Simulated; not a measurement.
# TaC: Eliashberg function

TaC (space group Fm3̄m, No. 225), a = 4.476 Å. Computed with PBE: phonons by linear response on 4 × 4 × 4 wavevectors and couplings interpolated to a 20 × 20 × 20 mesh, at the computed lattice constants.

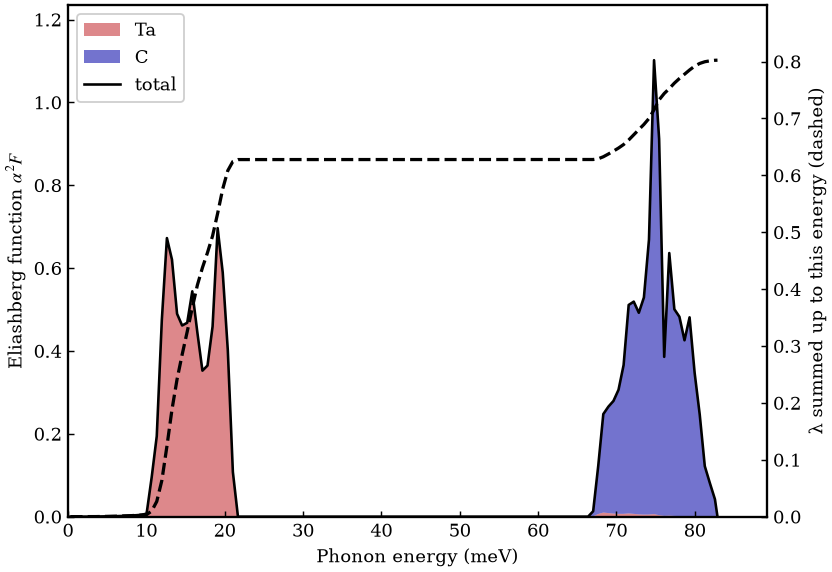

α²F counts the phonons at each energy, weighted by how strongly they scatter electrons at the Fermi level; λ is twice the integral of α²F(ω)/ω. The dashed line ends at λ = 0.80. Half of it comes from phonons under 16.4 meV, although α²F peaks at 74.8 meV: each phonon counts with one over its energy. Ta accounts for 78 % of λ. The logarithmic mean of the phonon energies, weighted by the coupling, is 21.3 meV. Halving the mesh of the coupling within this run changes λ by 4 %, so it is settled no better than that.

Spin–orbit coupling is left out; with Ta in the crystal it can change these values noticeably.

Measured cost: 7.3 min on 4 threads of Intel Xeon Platinum 8259CL at 2.50GHz (Skylake/Cascade Lake), shared host (DFPT phonons and electron-phonon coupling, PBE, TaC, 2 atoms, k-mesh 12×12×12, cutoff 420 eV, q-mesh 4×4×4, dense mesh 20×20×20).
